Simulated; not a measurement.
## NbN: single-point calculation

The run: single-point calculation of NbN (6 atoms in the cell). Method and program: DFT PBEsol, scalar-relativistic, plane waves, PAW, no spin polarisation.

The structure derives from an entry of the Crystallography Open Database. It belongs to a series of runs on one base structure; here: the reference on a denser mesh.

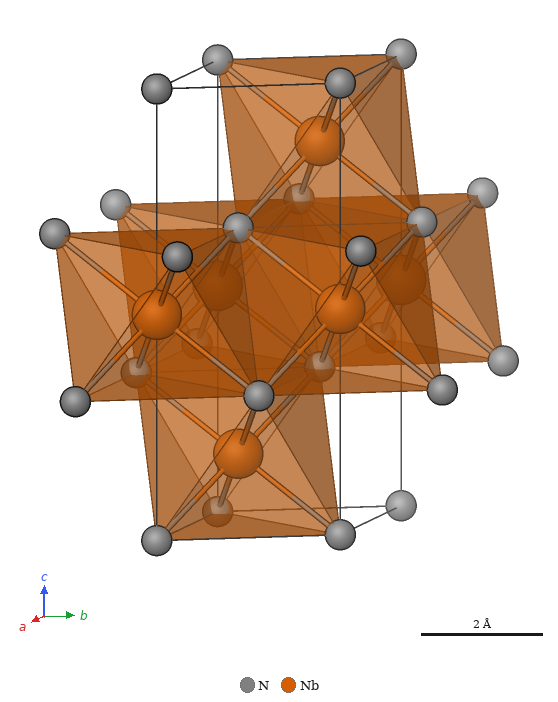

Figure 1. The structure (polyhedral view of the cell of the calculation, seen slightly off an axis; polyhedra are completed across the faces of the cell).

## Input file
```yaml
crystal:
  lattice:
    - [3.0974787953, 0.0, 0.0]
    - [-1.5487393977, 2.6824953244, 0.0]
    - [0.0, 0.0, 7.5872425377]
  atoms:
    - { symbol: "N", position: [0.0, 0.0, 0.0] }
    - { symbol: Nb, position: [1.0, 0.0, 0.5] }
    - { symbol: Nb, position: [0.6666666667, 0.3333333333, 0.1666666667] }
    - { symbol: "N", position: [0.3333333333, 0.6666666667, 0.3333333333] }
    - { symbol: Nb, position: [0.3333333333, 0.6666666667, 0.8333333333] }
    - { symbol: "N", position: [0.6666666667, 0.3333333333, 0.6666666667] }
basis:
  ecutwfc: 420
kpoints:
  mp_grid: { grid: [21, 21, 16] }
hamiltonian:
  xc: pbesol
scf:
  occupations: { method: gaussian, width: 0.1 }
output:
  forces: true
  stress: true
  eigenvalues: true
```

Run on 2 threads of Intel Xeon @ 2.50GHz (Skylake/Cascade Lake), 189 GiB of memory available, shared host.

Launch command:
```bash
dft run input.yaml --threads 2 --pin off --max-ram 5120MiB --backend cpu --events-out ev --progress --plain --runs-dir out
```

## What the program printed
```
Engine: dft, x86_64-unknown-linux-gnu
Pseudopotentials: kind: paw
Pseudopotential: N, paw, valence charge 5, recommended cutoff 420 eV (normal), N.paw
Pseudopotential: Nb, paw, valence charge 13, recommended cutoff 420 eV (normal), Nb.paw
Functional definition: PBEsol
  exchange = pbesol_x
  correlation = pbesol_c
Crystal: 6 atoms, lattice volume = 63.042 Å³
Basis set: ecut = 420 eV, 1225 PW (Γ), exchange–correlation on 48×48×108 points (8 copies of the dense FFT grid, shifted against one another)
Bands: 33, of which v1, the nominal top of the filled ones, is band 27 counted from 1 (26 counted from 0)
Symmetry: 36 space group operations
Space group: Fm-3m (ITA 225), of the structure as read, at distance tolerance 4.0e-5 Å
k-points: 691 of 7056
Non-local potential: N, projectors of the file, l = 0: 2, l = 1: 2, l = 2: 1
Non-local potential: Nb, projectors of the file, l = 0: 3, l = 1: 2, l = 2: 2, l = 3: 1
PAW form: soft (Blöchl's): semilocal exchange-correlation on the pseudo side does not see the compensation charge
PAW frozen core: N, regenerated for the run's functional, and the local potential with it (the file was generated under x = pbe(κ = 0.804, μ = 0.2195149727645171), c = pbe(β = 0.06672455060314922))
PAW frozen core: Nb, regenerated for the run's functional, and the local potential with it (the file was generated under x = pbe(κ = 0.804, μ = 0.2195149727645171), c = pbe(β = 0.06672455060314922))
PAW one-centre angular grid: N, 110 points (default); XC on 64 Gauss nodes
PAW one-centre angular grid: Nb, 590 points (default); XC on 64 Gauss nodes
Initial density: superposition of atomic densities (neutral atoms: chi_scale 0, normalization atom), corrected by the library's trained network
Initial wavefunctions: pseudopotential atomic-orbital guess
Functional: x = pbesol(κ = 0.804, μ = 0.12345679012345678), c = pbesol(β = 0.046)
SCF iter   1: F=—  HF=-14628.782223 eV  |F-HF|=—  |Δ(HF+E_count)|=         —  Δρ=1.19e-2  dr2=8.53e-2  ethr=1.77e-3  ⟨swp⟩=5.0  Hψ=89571  notcnv=0
preconditioner: auto → Kerker (q_TF=auto, 2.659 Å⁻¹)  [metal: Δε(μ)=0.004 eV  Ē_g=8.835 eV  σ=0.100 eV  W_gap=0.02  n_scr=24 (ndim 8)  ℏωp=25.6 eV  f_vac=0.000  D(μ)=2.73/eV (n_scr^D=24)]
SCF iter   2: F=—  HF=-14628.762773 eV  |F-HF|=—  |Δ(HF+E_count)|=   1.94e-2  Δρ=4.25e-3  dr2=1.09e-2  ethr=1.58e-4  ⟨swp⟩=1.6  Hψ=30984  notcnv=0  defer=5
SCF iter   3: F=—  HF=-14628.759962 eV  |F-HF|=—  |Δ(HF+E_count)|=   2.81e-3  Δρ=1.05e-3  dr2=5.11e-4  ethr=2.02e-5  ⟨swp⟩=2.0  Hψ=31818  notcnv=0  defer=9
SCF iter   4: F=—  HF=-14628.759844 eV  |F-HF|=—  |Δ(HF+E_count)|=   1.17e-4  Δρ=1.93e-4  dr2=1.38e-5  ethr=9.46e-7  ⟨swp⟩=2.5  Hψ=36815  notcnv=0  defer=8
SCF iter   5: F=—  HF=-14628.759875 eV  |F-HF|=—  |Δ(HF+E_count)|=   3.06e-5  Δρ=3.50e-5  dr2=6.79e-7  ethr=2.56e-8  ⟨swp⟩=2.0  Hψ=32267  notcnv=0  defer=8
SCF iter   6: F=-14628.759875 eV  HF=-14628.759875 eV  |F-HF|=1.01e-9  |Δ(HF+E_count)|=   8.77e-8  Δρ=4.56e-6  dr2=7.52e-9  ethr=1.85e-10  ⟨swp⟩=7.1  Hψ=86279  notcnv=0
SCF 1 converged in 6 iterations: F = -14628.759875 eV  dr2 = 7.52e-9
  greatest PAW one-centre occupation: 0.998 electrons in one spin orbital (limit 2), on the Nb atom at site 4 (counted from 0), in its partial waves of l = 0
SCF converged after 6 iterations
Free energy (F): -14628.759875 eV
Harris-Foulkes:  -14628.759875 eV  (|F-HF|=1.01e-9)
Internal energy: -14628.746235 eV  (E = F + TS)
E sigma→0 (E₀):  -14628.753055 eV
Entropy (-TS):   -0.013639 eV (-2.273 meV/atom)
Fermi energy:    20.666746 eV
--- Per-component energies (eV) ---
  E_band       = -24.894879
  E_kinetic    = 1586.363399
  E_local      = -2149.649230  (includes V_loc(G=0)·N_el)
  E_nonlocal   = 496.689748
  E_hartree    = 647.881994
  E_xc         = -707.362154
  E_vxc        = -872.836270  (∫ρ·V_xc dr)
  E_paw        = -9419.004912  (= ΣΔE_a)
  E_vpaw       = -381.227686  (= ΣTr[D̂ρ^β])
  E_aug_tail   = 0.000289  (compensation charges beyond the density's cutoff)
  E_ewald      = -5084.315792
  E_core_change = 0.650423  (= ΣΔE_core)
  E_smearing   = -0.013639  (= −TS)
  E_closure    = 0.000000  (closes the sum)
  Σ components = -14628.759875   (vs F -14628.759875, Δ=0.00e0)
--- Forces (eV/Å), atoms counted from 1 ---
  atom   1  N     -0.00000000     0.00000000     0.00000000
  atom   2  Nb    -0.00000000     0.00000000     0.00000000
  atom   3  Nb     0.00000000     0.00000000    -0.00000000
  atom   4  N     -0.00000000     0.00000000     0.00000000
  atom   5  Nb     0.00000000     0.00000000     0.00000000
  atom   6  N      0.00000000     0.00000000     0.00000000
  max |Σ_I F_I| component: 1.06e-26 eV/Å
--- Stress (GPa, compression-positive) ---
       -0.239733       0.000000      -0.000000
       -0.000000      -0.239733      -0.000000
       -0.000000      -0.000000       0.208041
  P = ⅓ Tr σ = -0.0905 GPa (-0.905 kbar)
--- Band table (eV; the first three rows and the last of 691) ---
  k-point 0: bands = ["-35.5932", "-35.4855", "-35.4855", "-12.1246", "-12.1246", "-11.3484", "-11.3484", "-11.3484", "-11.3484", "-11.2766", "-11.2766", "-11.2756", "3.0422", "4.9120", "4.9120", "12.5954", "12.5954", "14.0850", "14.0850", "14.0850", "14.0850", "17.3132", "17.3133", "17.3133", "18.6154", "18.6154", "18.6158", "20.5012", "20.5012", "20.9794", "20.9794", "21.0714", "21.0714"]
  k-point 1: bands = ["-35.5926", "-35.4940", "-35.4776", "-12.1819", "-12.0623", "-11.3535", "-11.3535", "-11.3428", "-11.3428", "-11.2808", "-11.2770", "-11.2770", "3.0522", "4.7499", "5.0669", "12.3424", "12.8697", "13.9521", "13.9521", "14.2342", "14.2342", "17.2478", "17.2644", "17.2644", "18.6357", "18.6357", "18.6559", "20.5514", "20.5514", "20.7469", "20.8456", "20.8456", "21.2267"]
  k-point 2: bands = ["-35.5908", "-35.5030", "-35.4704", "-12.2332", "-11.9958", "-11.3582", "-11.3582", "-11.3370", "-11.3370", "-11.2963", "-11.2782", "-11.2782", "3.0820", "4.5833", "5.2113", "12.1136", "13.1628", "13.8365", "13.8365", "14.3998", "14.3998", "17.0726", "17.1300", "17.1300", "18.6904", "18.6904", "18.7566", "20.5304", "20.6182", "20.6182", "20.6956", "20.6956", "21.4859"]
  k-point 690: bands = ["-35.4137", "-35.4137", "-35.4137", "-12.0931", "-12.0931", "-12.0931", "-11.7849", "-11.7849", "-11.7849", "-11.5401", "-11.5401", "-11.5401", "4.6971", "4.6971", "4.6971", "13.1374", "13.1374", "13.1374", "14.4100", "14.4100", "14.4100", "14.4285", "14.4285", "14.4285", "20.5958", "20.5958", "20.5958", "20.8919", "20.8919", "20.8919", "23.2065", "23.2065", "23.2065"]
```

## Key numbers

- outcome: converged
- space group (tolerance 0.01 Å): Fm-3m (225)
- electrons treated: 54
- free energy: −14628.7599 eV
- Fermi energy: 20.667 eV
- gap on the k-point mesh: none (metallic)
- pressure: −0.09 GPa
- largest force (length of the vector): under 0.001 eV/Å
- wall time: 68 s (CPU time 2.2 min)
- peak memory: 1.2 GiB
